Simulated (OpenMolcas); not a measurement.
# Multiconfigurational calculation for Ti³⁺

Ti³⁺, among 6 point charges of −1.5 e at 1.84 Å, octahedron (Oh), whose field is part of the energies. Computed at this level: state-averaged SS-CASPT2, IPEA shift 0.25, imaginary shift 0.1 hartree, closed shells 3s 3p correlated, active space 1 electron in the shell 3d, basis ANO-RCC-VDZP, DKH2 scalar Hamiltonian, spin-orbit coupling by RASSI with atomic mean-field integrals (OpenMolcas).

### The input
```
&GATEWAY
Coord
1

Ti 0.0 0.0 0.0
Basis=ANO-RCC-VDZP
Group=XYZ
NoMove
AngMom=0.0 0.0 0.0
AMFI
XField
3 Angstrom 0
1.840000 0.000000 0.000000 -1.500000
0.000000 1.840000 0.000000 -1.500000
0.000000 0.000000 1.840000 -1.500000
&SEWARD
&RASSCF
FileOrb=start.orb
Symmetry=1
Spin=2
nActEl=1 0 0
Inactive=3 6
Ras2=5 0
CIRoot=5 5 1
SDav=5
CIMx=300
Iter=120 100
PrWF=0.3
OrbListing=Nothing
MaxOrb=0
>>> COPY $Project.JobIph JOB001
&RASSI
NrOfJobIphs=1 5
1 2 3 4 5
IphNames
JOB001
EJob
SpinOrbit
DIPRint=1.0
SOCoupling=1000.0
Subsets=2
Property=9
'ANGMOM' 1 'ANGMOM' 2 'ANGMOM' 3 'MLTPL  1' 1 'MLTPL  1' 2 'MLTPL  1' 3
'AMFI' 1 'AMFI' 2 'AMFI' 3
SOProperty=3
'ANGMOM' 1 'ANGMOM' 2 'ANGMOM' 3
>>> COPY JOB001 $Project.JobIph
&CASPT2
Multistate=5 1 2 3 4 5
NoMult
Frozen=2 3
IPEA=0.25
Imaginary=0.1
MaxIter=60
WThr=0.0 0.3 0.05
PrWF=0.5
NoMix
```

The file start.orb holds starting orbitals from an earlier step. A driver script formed the levels outside the program, from RASSI's spin-orbit matrix and the CASPT2 energies (for multi-state variants, the effective Hamiltonian), averaged over the components of each term or state. The log and the time are those of the CASPT2 step.

Hardware: 1 thread of Intel Xeon @ 2.90GHz (Ice Lake), 192 GiB of memory available, shared host.

Command:
```bash
OMP_NUM_THREADS=1 MOLCAS_MEM=1689 MOLCAS_PROJECT=a pymolcas a.inp > a.log  # once for each step of the input, in one work folder
```

### The program's output (extracts)
```
--- CASPT2 ---
Orbital specifications:
      -----------------------

      Symmetry species                           1   2
                                                ag  au
      Frozen orbitals                            2   3
      Inactive orbitals                          1   3
      Active orbitals                            5   0
      Secondary orbitals                         7  13
      Deleted orbitals                           0   0
      Number of basis functions                 15  19
Type of calculation                        SS-CASPT2
      Fock operator                              state-specific
      IPEA shift                                 0.25
      Real shift                                 0.00
      Imaginary shift                            0.10
      The input orbitals will be transformed to quasi-canonical
Reference energy:        -858.8649454161
      E2 (Non-variational):      -0.2099253237
      Shift correction:          -0.0000873208
      E2 (Variational):          -0.2100126444
      Total energy:            -859.0749580606
      Residual norm:              0.0000000394
      Reference weight:           0.96042
      Contributions to the CASPT2 correlation energy
      Active & Virtual Only:          0.0000000000
      One Inactive Excited:          -0.0401862196
      Two Inactive Excited:          -0.1697391041
Reference energy:        -858.8649454161
      E2 (Non-variational):      -0.2099381791
      Shift correction:          -0.0000873491
      E2 (Variational):          -0.2100255282
      Total energy:            -859.0749709443
      Residual norm:              0.0000000397
      Reference weight:           0.96041
      Contributions to the CASPT2 correlation energy
      Active & Virtual Only:          0.0000000000
      One Inactive Excited:          -0.0401990827
      Two Inactive Excited:          -0.1697390964
::    CASPT2 Root  1     Total energy:   -859.07495806
::    CASPT2 Root  2     Total energy:   -859.07497094
::    CASPT2 Root  3     Total energy:   -859.07495805
::    CASPT2 Root  4     Total energy:   -859.03487358
::    CASPT2 Root  5     Total energy:   -859.03495362
```

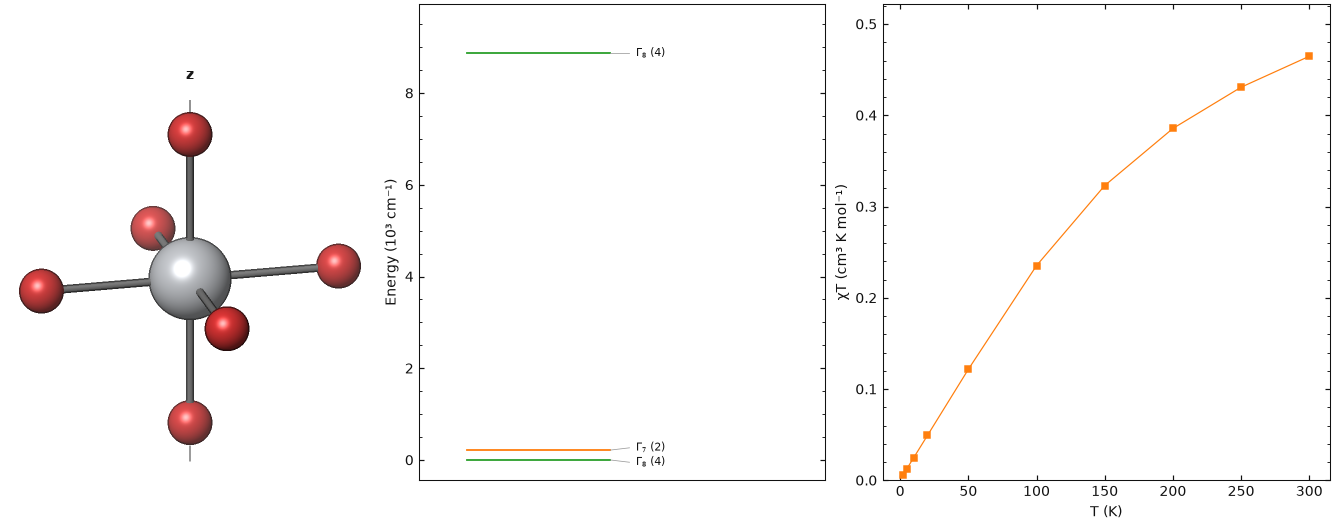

Figure 1. Ti³⁺ (3d) among 6 point charges of −1.5 e at 1.84 Å, arranged as: octahedron (Oh), with its levels and susceptibility. Labels give the representation in O, Td, D4 or D3 as the site allows (double group for half-integer spin) where it could be assigned and, in brackets, the degeneracy; spin-free states, where drawn, share the zero of the spin-orbit levels. Powder susceptibility by Van Vleck's formula. The ground level is Γ₈, 4-fold degenerate, 100 % from states of spin multiplicity 2. The next level lies at 216 cm⁻¹ (Γ₇). χT is 0.00566 cm³ K mol⁻¹ at 2 K and 0.465 at 300 K, an effective moment of 1.93 μB.

### Results in brief

| quantity | value |
| --- | --- |
| outcome | converged |
| energy of the lowest spin-free term | −859.07496 hartree |
| energy of the lowest spin-orbit level | −859.07530 hartree |
| CASPT2 correlation energy | −0.2100 hartree |
| largest spread among components of a term | 17.6 cm⁻¹ |
| lowest reference weight | 0.960 |
| wall time | 0.72 s |

### Remarks

Limits: point charges lack covalency, field too small at true ligand charges.
